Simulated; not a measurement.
## How settings change the result for liquid aqueous KCl at 333 K (171 atoms)

Aim: see how far forces, energy, pressure and gap of liquid aqueous KCl at 333 K (171 atoms) move when the settings change, and what each change costs. A setting counts as converged where the r.m.s. difference of forces stays under 1 % of the r.m.s. force.

Method: Kohn-Sham DFT, PBE, PAW (set soft_2), plane waves.

## 1. The starting structure

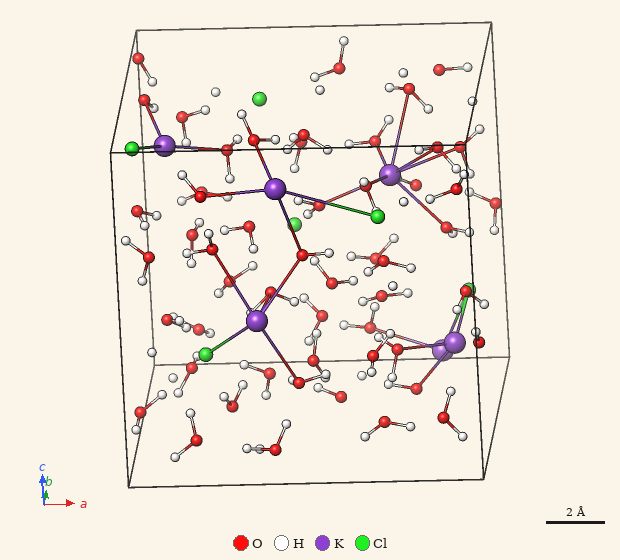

Start, viewed slightly off an axis; oxygen red, hydrogen white, potassium purple, chlorine green. Bonds to atoms that aren't drawn are left out. Some periodic images of atoms are drawn too.

The cell holds 171 atoms: 53 O, 106 H, 6 K and 6 Cl. Its edges and angles: a = 12.480 Å, b = 12.480 Å, c = 12.480 Å, α = 90.0°, β = 90.0°, γ = 90.0°. 53 H2O, 6 K+, 6 Cl- placed at random, at 1.2 g/cm³; overlaps pushed apart, then 10 ps at 433 K with Joung-Cheatham ions (J. Phys. Chem. B 112, 9020 (2008)); SPC/E water (Berendsen, Grigera and Straatsma, J. Phys. Chem. 91, 6269 (1987)). Snapshot after 20 ps at 333 K and fixed volume. The starting density is a measured one.

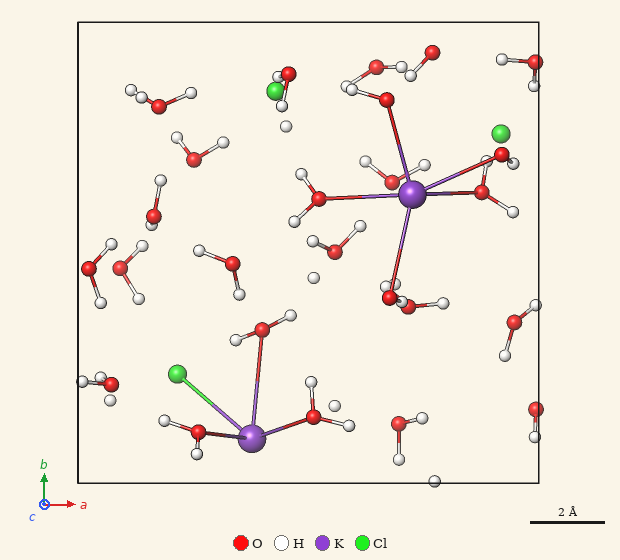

A slice 6 Å thick through the middle of the cell. Bonds to atoms that aren't drawn are left out.

What the set-up can't give: The network of contacts between molecules at the start is that of the classical potential that made the cell, and needn't be the one that DFT or experiment would give. The functional has no dispersion term, which matters for the binding between molecules or layers. Only the Γ point is sampled in the main run, in a cell whose shortest periodic width is 12 Å.

## 2. Plane-wave single point

This run is the reference for what follows, at a cutoff of 420 eV.

Contents of input.yaml:

```yaml
crystal:
  lattice:
    - [12.48006, 0.0, 0.0]
    - [0.0, 12.48006, 0.0]
    - [0.0, 0.0, 12.48006]
  atoms:
    - { symbol: O, position: [0.94714, 0.23045, 0.78445] }
    - { symbol: H, position: [0.97473, 0.18509, 0.84446] }
    - { symbol: H, position: [0.87291, 0.20714, 0.7653] }
    - { symbol: O, position: [0.33558, 0.47612, 0.59722] }
    - { symbol: H, position: [0.26323, 0.50457, 0.57784] }
    - { symbol: H, position: [0.35024, 0.4095, 0.55518] }
    - { symbol: O, position: [0.6702, 0.83154, 0.71399] }
    - { symbol: H, position: [0.59469, 0.85379, 0.69903] }
    - { symbol: H, position: [0.70679, 0.88843, 0.75695] }
    - { symbol: O, position: [0.62016, 0.91961, 0.12606] }
    - { symbol: H, position: [0.63868, 0.89108, 0.19861] }
    - { symbol: H, position: [0.54451, 0.94601, 0.12625] }
    - { symbol: O, position: [0.70582, 0.26897, 0.08081] }
    - { symbol: H, position: [0.78042, 0.24021, 0.07551] }
    - { symbol: H, position: [0.6537, 0.21226, 0.05873] }
    - { symbol: O, position: [0.19562, 0.03157, 0.12451] }
    - { symbol: H, position: [0.13241, 0.03296, 0.07529] }
    - { symbol: H, position: [0.17876, 0.0733, 0.19081] }
    - { symbol: O, position: [0.16472, 0.57877, 0.5389] }
    - { symbol: H, position: [0.17958, 0.65706, 0.54724] }
    - { symbol: H, position: [0.15983, 0.56065, 0.461] }
    - { symbol: O, position: [0.99372, 0.16028, 0.3512] }
    - { symbol: H, position: [0.99132, 0.10031, 0.40428] }
    - { symbol: H, position: [0.07001, 0.17971, 0.33628] }
    - { symbol: O, position: [0.28303, 0.49456, 0.82009] }
    - { symbol: H, position: [0.28919, 0.46916, 0.74434] }
    - { symbol: H, position: [0.30722, 0.5708, 0.82475] }
    - { symbol: O, position: [0.24412, 0.02192, 0.85494] }
    - { symbol: H, position: [0.194, 0.04955, 0.91102] }
    - { symbol: H, position: [0.21815, 0.95085, 0.82858] }
    - { symbol: O, position: [0.68173, 0.65252, 0.3171] }
    - { symbol: H, position: [0.75204, 0.69038, 0.31053] }
    [... 133 atom lines left out ...]
    - { symbol: Cl, position: [0.04953, 0.12863, 0.9638] }
    - { symbol: Cl, position: [0.216, 0.23678, 0.30543] }
    - { symbol: Cl, position: [0.35884, 0.75, 0.87782] }
    - { symbol: Cl, position: [0.73099, 0.12483, 0.74595] }
    - { symbol: Cl, position: [0.42933, 0.85058, 0.46422] }
    - { symbol: Cl, position: [0.91782, 0.75798, 0.29075] }
kpoints:
  mp_grid: { grid: [1, 1, 1] }
hamiltonian:
  xc: pbe
scf:
  occupations: { method: fixed }
output:
  forces: true
  stress: true
  populations: true
  dos:
    method: { smearing: { sigma: 0.15 } }
    de: 0.1
    projected: { site_lists: { Cl: [Cl], H: [H], K: [K], O: [O] } }
  eigenvalues: true
  write_density: true
  write_potential: true
  volumetric_format: npy
  elf: true
```

Launch:

```sh
> dft run input.yaml --threads 8 --pin off --max-ram 15872MiB --backend cpu --events-out ev --progress --plain --runs-dir out
```

Numbers of over 12 decimals in the logs are rounded to 6 here.

Output:

```text
Engine: dft, aarch64-unknown-linux-gnu
Pseudopotentials: kind: paw
Pseudopotential: O, paw, valence charge 6, recommended cutoff 420 eV (normal), O.paw
Pseudopotential: H, paw, valence charge 1, recommended cutoff 420 eV (normal), H.paw
Pseudopotential: K, paw, valence charge 9, recommended cutoff 420 eV (normal), K.paw
Pseudopotential: Cl, paw, valence charge 7, recommended cutoff 420 eV (normal), Cl.paw
Functional definition: PBE
  parameter kappa = 0.804
  parameter beta = 0.066725
  exchange = pbe_x(kappa = kappa, mu = beta*pi^2/3)
  correlation = pbe_c(beta = beta)
Crystal: 171 atoms, lattice volume = 1943.793 Å³
Basis set: ecut = 420 eV, 37993 PW (Γ), exchange–correlation on 180×180×180 points (8 copies of the dense FFT grid, shifted against one another)
Bands: 431, of which v1, the nominal top of the filled ones, is band 260 counted from 1 (259 counted from 0)
Symmetry: 1 space group operations
Space group: P1 (ITA 1), of the structure as read, at distance tolerance 1.2e-4 Å
k-points: 1
Non-local potential: O, projectors of the file, l = 0: 2, l = 1: 2, l = 2: 1
Non-local potential: H, projectors of the file, l = 0: 2, l = 1: 1
Non-local potential: K, projectors of the file, l = 0: 3, l = 1: 2, l = 2: 2
Non-local potential: Cl, projectors of the file, l = 0: 2, l = 1: 2, l = 2: 2
PAW form: soft (Blöchl's): semilocal exchange-correlation on the pseudo side does not see the compensation charge
PAW one-centre angular grid: O, 110 points (default); XC on 64 Gauss nodes
PAW one-centre angular grid: H, 110 points (default); XC on 64 Gauss nodes
PAW one-centre angular grid: K, 110 points (default); XC on 64 Gauss nodes
PAW one-centre angular grid: Cl, 110 points (default); XC on 64 Gauss nodes
Initial density: superposition of atomic densities (neutral atoms: chi_scale 0, normalization atom), corrected by the library's trained network
Initial wavefunctions: pseudopotential atomic-orbital guess
Functional: x = pbe(κ = 0.804, μ = 0.219515), c = pbe(β = 0.066725)
SCF iter   1: F=—  HF=-47502.735318 eV  |F-HF|=—  |Δ(HF+E_count)|=         —  Δρ=2.61e-3  dr2=1.57e-1  ethr=1.77e-3  ⟨swp⟩=5.0  Hψ=1537  notcnv=0  defer=168
preconditioner: auto → Resta (q_TF=auto, 2.190 Å⁻¹)  ε∞=2.3  [insulator: Δε(μ)=3.999 eV  Ē_g=16.941 eV  n_scr=340 (ndim 8)  ℏωp=19.0 eV  f_vac=0.233  ε∞_Penn≈2.3]
SCF iter   2: F=—  HF=-47502.654792 eV  |F-HF|=—  |Δ(HF+E_count)|=   8.05e-2  Δρ=1.30e-3  dr2=3.39e-2  ethr=3.02e-5  ⟨swp⟩=2.0  Hψ=700  notcnv=0  defer=169
SCF iter   3: F=—  HF=-47502.629280 eV  |F-HF|=—  |Δ(HF+E_count)|=   2.55e-2  Δρ=5.46e-4  dr2=8.84e-3  ethr=6.51e-6  ⟨swp⟩=3.0  Hψ=523  notcnv=0  defer=169
SCF iter   4: F=—  HF=-47502.626585 eV  |F-HF|=—  |Δ(HF+E_count)|=   2.69e-3  Δρ=1.61e-4  dr2=5.94e-4  ethr=1.70e-6  ⟨swp⟩=3.0  Hψ=477  notcnv=0  defer=169
SCF iter   5: F=—  HF=-47502.626645 eV  |F-HF|=—  |Δ(HF+E_count)|=   5.93e-5  Δρ=7.30e-5  dr2=8.83e-5  ethr=1.14e-7  ⟨swp⟩=2.0  Hψ=518  notcnv=0  defer=169
SCF iter   6: F=—  HF=-47502.630173 eV  |F-HF|=—  |Δ(HF+E_count)|=   3.53e-3  Δρ=3.17e-5  dr2=1.41e-5  ethr=1.70e-8  ⟨swp⟩=2.0  Hψ=681  notcnv=0  defer=166
SCF iter   7: F=—  HF=-47502.630172 eV  |F-HF|=—  |Δ(HF+E_count)|=   7.20e-7  Δρ=6.17e-6  dr2=7.57e-7  ethr=2.71e-9  ⟨swp⟩=2.0  Hψ=510  notcnv=0  defer=167
SCF iter   8: F=—  HF=-47502.630173 eV  |F-HF|=—  |Δ(HF+E_count)|=   5.64e-7  Δρ=3.23e-6  dr2=1.75e-7  ethr=1.92e-11  ⟨swp⟩=23.0  Hψ=4286  notcnv=0
SCF iter   9: F=-47502.630173 eV  HF=-47502.630173 eV  |F-HF|=3.82e-9  |Δ(HF+E_count)|=   2.61e-9  Δρ=1.00e-6  dr2=1.76e-8  ethr=1.92e-11  ⟨swp⟩=10.0  Hψ=2442  notcnv=0
SCF 1 converged in 9 iterations: F = -47502.630173 eV  dr2 = 1.76e-8
  greatest PAW one-centre occupation: 0.987 electrons in one spin orbital (limit 2), on the K atom at site 159 (counted from 0), in its partial waves of l = 0
WARN: The input density's exchange-correlation potential varies sharply where the density is thin. Do not read a vacuum level from v_tot or v_xc, or from such a field of the output density. On a cell that repeats whose density bears no net charge and no dipole along the vacuum's axis use v_es (v_loc + v_h of the components); [...]
SCF converged after 9 iterations
Free energy (F): -47502.630173 eV
Harris-Foulkes:  -47502.630173 eV  (|F-HF|=3.82e-9)
Internal energy: -47502.630173 eV  (E = F + TS)
E sigma→0 (E₀):  -47502.630173 eV
Fermi energy:    -1.285523 eV
--- Per-component energies (eV) ---
  E_band       = -4822.219494
  E_kinetic    = 13191.362231
  E_local      = -38667.102905  (includes V_loc(G=0)·N_el)
  E_nonlocal   = 2971.884630
  E_hartree    = 13850.813943
  E_xc         = -6268.045448
  E_vxc        = -7873.704664  (∫ρ·V_xc dr)
  E_paw        = -17106.608396  (= ΣΔE_a)
  E_vpaw       = -2146.290806  (= ΣTr[D̂ρ^β])
  E_aug_tail   = 0.009700  (compensation charges beyond the density's cutoff)
  E_ewald      = -15474.943927
  E_smearing   = -0.000000  (= −TS)
  E_closure    = -0.000000  (closes the sum)
  Σ components = -47502.630173   (vs F -47502.630173, Δ=0.00e0)
--- Forces (eV/Å), atoms counted from 1 ---
  atom   1  O     -0.20253746     0.44894454    -0.49116145
  atom   2  H     -0.52677987     0.00792141    -0.53396330
  atom   3  H      0.42937513    -0.14456410     0.45731006
  atom   4  O      0.11485458    -0.53456375     0.54523717
  atom   5  H      0.58598546     0.00644360    -0.17547858
  atom   6  H     -0.13187709     0.63481788     0.04389281
  atom   7  O      0.65853210     0.50245876    -0.27705488
  atom   8  H      0.14025194     0.35007265     0.54662273
  atom   9  H     -0.88906678    -0.72882314    -0.56027933
  atom  10  O     -0.11812236     0.13933904     0.06492830
  atom  11  H     -0.63219731     0.46503363    -0.41536008
  atom  12  H      0.57035016    -0.42068167     0.18687780
  atom  13  O      0.34503948    -0.83994280    -0.92465678
  atom  14  H     -1.40302277    -0.17367850    -0.06018475
[...]
atom 170  Cl    -0.24937267    -0.21833832    -0.33715645
  atom 171  Cl     0.23162550     0.20320987     0.18123099
  max |Σ_I F_I| component: 2.02e-5 eV/Å
--- Stress (GPa, compression-positive) ---
       -1.735515      -0.125788      -0.093147
       -0.125788      -1.614607      -0.170529
       -0.093147      -0.170529      -1.286226
  P = ⅓ Tr σ = -1.5454 GPa (-15.454 kbar)
--- Band table (eV) ---
  k-point 0: bands = ["-29.3380", "-29.2171", "-28.9440", "-28.6573", [... 415 levels ...], "10.5293", "10.5776", "10.5944", "10.6635", "10.6897", "10.6991", "10.7430", "10.7810", "10.8018", "10.8482", "10.8728", "10.8925"]
--- Löwdin populations: 171 sites ---
  site symbol       q [e]
     0      O      6.7296
     1      H      0.6554
     2      H      0.6382
[...]
170     Cl      7.6347
  spilling = 0.009558 (of n_electrons = 520.000000)
```

Run time: 24 s. Hardware: 8 threads of Arm Neoverse V1, shared host; peak memory 2.7 GiB.

Reading the cycles: dr2 is the Hartree energy of the density residual (eV), the measure of convergence; HF is the Harris–Foulkes estimate of the energy, which meets the free energy F at convergence.

The program notes that the exchange-correlation potential is rough where the density is thin.

Read from the output:

| Quantity | Value |
| --- | --- |
| free energy | -47502.6302 eV |
| free energy per atom | -277.7932 eV/atom |
| SCF cycles | 9 |
| pressure | -1.545 GPa |
| r.m.s. force component | 0.527 eV/Å |
| longest force | 1.59 eV/Å |
| Fermi energy | -1.286 eV |
| gap (highest filled to lowest empty level) | 3.813 eV |
| spilling of the projection | 0.009558 |

The r.m.s. force component of 0.53 eV/Å and the pressure of -1.5 GPa set the scale for the differences below.

## 3. JTH PAW set (1380 eV)

The potentials are swapped, which tests an error that a higher cutoff doesn't remove. Both sets freeze the same number of core electrons. Besides, the cutoff goes from 420 to 1380 eV.

This step: Kohn-Sham DFT, PBE, PAW (jth set), plane waves.

Edit input.yaml of step 2 so:

```diff
@@ -11,2 +11,3 @@
   xc: pbe
+  pseudopotentials: { kind: paw, source: jth }
 scf:
@@ -22,5 +23 @@
   eigenvalues: true
-  write_density: true
-  write_potential: true
-  volumetric_format: npy
-  elf: true
```

Output:

```text
Warning: <dir> the checks of this O dataset prove no rule for summing its radial tables, as where they were carried onto another mesh than they were made on, and Gregory's rule is taken, under which a leading mesh point left out moves its sums only by what lay on the interval it spanned. [...]
Warning: <dir> the checks of this H dataset prove no rule for summing its radial tables, as where they were carried onto another mesh than they were made on, and Gregory's rule is taken, under which a leading mesh point left out moves its sums only by what lay on the interval it spanned. [...]
Warning: <dir> the checks of this K dataset prove no rule for summing its radial tables, as where they were carried onto another mesh than they were made on, and Gregory's rule is taken, under which a leading mesh point left out moves its sums only by what lay on the interval it spanned. [...]
Warning: <dir> the checks of this Cl dataset prove no rule for summing its radial tables, as where they were carried onto another mesh than they were made on, and Gregory's rule is taken, under which a leading mesh point left out moves its sums only by what lay on the interval it spanned. [...]
[...]
Crystal: 171 atoms, lattice volume = 1943.793 Å³
Basis set: ecut = 1380 eV, 226375 PW (Γ), exchange–correlation on 320×320×320 points (8 copies of the dense FFT grid, shifted against one another)
Bands: 431, of which v1, the nominal top of the filled ones, is band 260 counted from 1 (259 counted from 0)
Symmetry: 1 space group operations
[...]
k-points: 1
[...]
SCF iter   1: F=—  HF=-47556.415891 eV  |F-HF|=—  |Δ(HF+E_count)|=         —  Δρ=9.83e-2  dr2=1.83e2  ethr=3.10e-3  ⟨swp⟩=9.0  Hψ=2282  notcnv=0  defer=167
[...]
SCF iter  11: F=—  HF=-47499.662597 eV  |F-HF|=—  |Δ(HF+E_count)|=   8.81e-7  Δρ=6.25e-6  dr2=5.98e-7  ethr=2.32e-10  ⟨swp⟩=2.0  Hψ=516  notcnv=0  defer=169
SCF iter  12: F=-47499.662597 eV  HF=-47499.662598 eV  |F-HF|=7.21e-9  |Δ(HF+E_count)|=   1.91e-8  Δρ=1.36e-6  dr2=2.71e-8  ethr=1.92e-11  ⟨swp⟩=26.0  Hψ=5395  notcnv=0
SCF 1 converged in 12 iterations: F = -47499.662597 eV  dr2 = 2.71e-8
[...]
SCF converged after 12 iterations
Free energy (F): -47499.662597 eV
[...]
Internal energy: -47499.662597 eV  (E = F + TS)
E sigma→0 (E₀):  -47499.662597 eV
Fermi energy:    -1.270492 eV
[...]
Σ components = -47499.662597   (vs F -47499.662597, Δ=0.00e0)
--- Forces (eV/Å), atoms counted from 1 ---
  atom   1  O     -0.19225430     0.45444867    -0.50886230
  atom   2  H     -0.49252653    -0.00584094    -0.49776205
  atom   3  H      0.38415033    -0.14104542     0.43186058
  atom   4  O      0.12705920    -0.52438760     0.56030631
[...]
atom 171  Cl     0.23642513     0.20894669     0.18940860
  max |Σ_I F_I| component: 1.92e-5 eV/Å
--- Stress (GPa, compression-positive) ---
       -1.593863      -0.116052      -0.086120
       -0.116052      -1.493788      -0.173327
       -0.086120      -0.173327      -1.161693
  P = ⅓ Tr σ = -1.4164 GPa (-14.164 kbar)
--- Band table (eV) ---
[...]
--- Löwdin populations: 171 sites ---
  site symbol       q [e]
     0      O      6.6952
     1      H      0.6595
     2      H      0.6409
[...]
170     Cl      7.5047
  spilling = 0.008878 (of n_electrons = 520.000000)
```

Elapsed: 3.3 min, on 8 threads; peak memory 15 GiB.

The program notes that it cut back its work space to fit the memory limit. Further notices: radial quadrature taken.

Keys that differ from the reference: hamiltonian.pseudopotentials.kind = "paw" and hamiltonian.pseudopotentials.source = "jth".

Forces differ from the reference by 26 meV/Å r.m.s., 4.9 % of their size; the pressure by +0.13 GPa and the gap by -0.014 eV. It took 3.3 min and 12 cycles; the reference's time can't be set against it, since the two runs asked for unlike analyses.

## 4. K-mesh 2×2×2

Large cells are often run on few k-points; this run checks whether the reference had enough.

This step: Kohn-Sham DFT, PBE, PAW (set soft_2), plane waves.

input.yaml, the sections that differ from step 3:

```yaml
kpoints:
  mp_grid: { grid: [2, 2, 2] }
hamiltonian:
  xc: pbe
output:
  forces: true
  stress: true
  populations: true
  dos:
    method: { smearing: { sigma: 0.08 } }
    de: 0.1
    projected: { site_lists: { Cl: [Cl], H: [H], K: [K], O: [O] } }
  eigenvalues: true
# crystal, scf: as in step 3
```

Output:

```text
[...]
Crystal: 171 atoms, lattice volume = 1943.793 Å³
Basis set: ecut = 420 eV, 37993 PW (Γ), exchange–correlation on 180×180×180 points (8 copies of the dense FFT grid, shifted against one another)
Bands: 431, of which v1, the nominal top of the filled ones, is band 260 counted from 1 (259 counted from 0)
Symmetry: 1 space group operations
[...]
k-points: 8
[...]
SCF iter   1: F=—  HF=-47502.756526 eV  |F-HF|=—  |Δ(HF+E_count)|=         —  Δρ=2.60e-3  dr2=1.56e-1  ethr=1.77e-3  ⟨swp⟩=4.9  Hψ=12287  notcnv=0  defer=1350
[...]
SCF iter   8: F=—  HF=-47502.647182 eV  |F-HF|=—  |Δ(HF+E_count)|=   5.69e-7  Δρ=3.09e-6  dr2=1.64e-7  ethr=1.48e-10  ⟨swp⟩=2.0  Hψ=4128  notcnv=0  defer=1331
SCF iter   9: F=-47502.647182 eV  HF=-47502.647182 eV  |F-HF|=5.56e-9  |Δ(HF+E_count)|=   4.19e-9  Δρ=1.07e-6  dr2=1.93e-8  ethr=1.92e-11  ⟨swp⟩=16.8  Hψ=25386  notcnv=0
SCF 1 converged in 9 iterations: F = -47502.647182 eV  dr2 = 1.93e-8
[...]
SCF converged after 9 iterations
Free energy (F): -47502.647182 eV
[...]
Internal energy: -47502.647182 eV  (E = F + TS)
E sigma→0 (E₀):  -47502.647182 eV
Fermi energy:    -1.285146 eV
[...]
Σ components = -47502.647182   (vs F -47502.647182, Δ=0.00e0)
--- Forces (eV/Å), atoms counted from 1 ---
  atom   1  O     -0.20274092     0.44876585    -0.49220004
  atom   2  H     -0.52650754     0.00739509    -0.53349591
  atom   3  H      0.42923741    -0.14442621     0.45743977
  atom   4  O      0.11540989    -0.53400283     0.54546370
[...]
atom 171  Cl     0.23150647     0.20276919     0.18084406
  max |Σ_I F_I| component: 1.75e-5 eV/Å
--- Stress (GPa, compression-positive) ---
       -1.738873      -0.125541      -0.092579
       -0.125541      -1.619576      -0.171152
       -0.092579      -0.171152      -1.289076
  P = ⅓ Tr σ = -1.5492 GPa (-15.492 kbar)
--- Band table (eV; the first three rows and the last of 8) ---
[...]
--- Löwdin populations: 171 sites ---
  site symbol       q [e]
     0      O      6.7296
     1      H      0.6554
     2      H      0.6383
[...]
170     Cl      7.6344
  spilling = 0.009559 (of n_electrons = 520.000000)
```

It took 3.6 min on 8 threads; peak memory 12 GiB.

The program notes that it cut back its work space to fit the memory limit.

Forces differ from the reference by 0.70 meV/Å r.m.s., 0.13 % of their size, well within a tolerance of 1 %; the energy by -0.100 meV/atom. It took 3.6 min and 9 cycles; the reference's time can't be set against it, since the two runs asked for unlike analyses.

(Continued in part 2 of 3.)

[Logs are printed without paths, hosts, clocks, repeated set-up lines and the standing remarks that a program may print on its own settings, such as how far it seeks lower states.]

[Hosts, paths, dates, database ids (printed as entryN), source tags and the programs' standing remarks are cut or masked in the printed files.]
